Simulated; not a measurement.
# Relaxation around Ta on the Ga site in GaN

Ta on the Ga site in GaN, a crystal with space group P6₃mc: neutral, in a supercell of 72 atoms. The atoms were relaxed with r²SCAN.

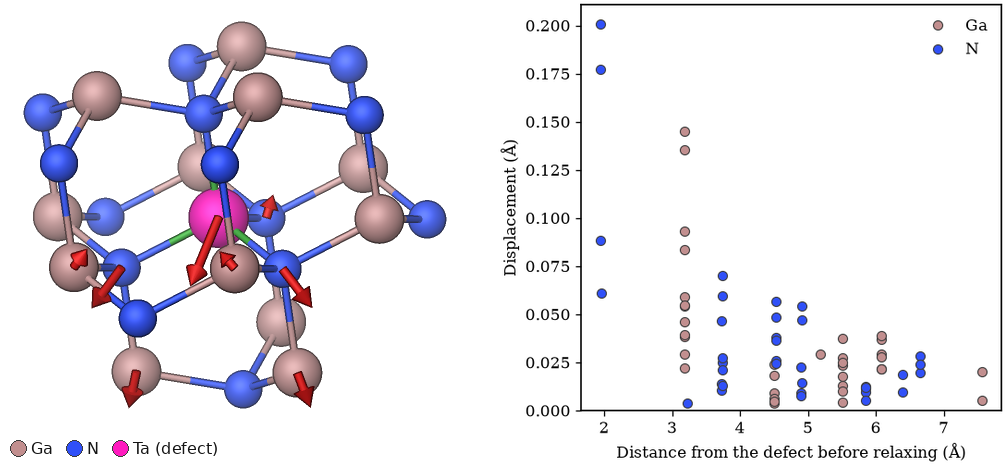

Left: the surroundings of the defect before relaxing, with arrows 5 times as long as the displacements. Right: how far each other atom moves.

The nearest neighbours of the Ta atom are four N. Their distance from it grows from 1.95 to 2.05 Å on average. They don't all do so alike: afterwards they lie between 1.93 and 2.16 Å away. Ta itself leaves the site's centre by 0.30 Å. The largest displacement of another atom is 0.20 Å; beyond 4.8 Å, half the shortest distance between a defect and its periodic image, no atom moves by more than 0.06 Å.

The run (relaxation of atoms, r2SCAN, TaGa35N36, 72 atoms, k-mesh 1×1×1, cutoff 500 eV) took 8.6 min on 4 threads of Arm Neoverse V1, shared host.
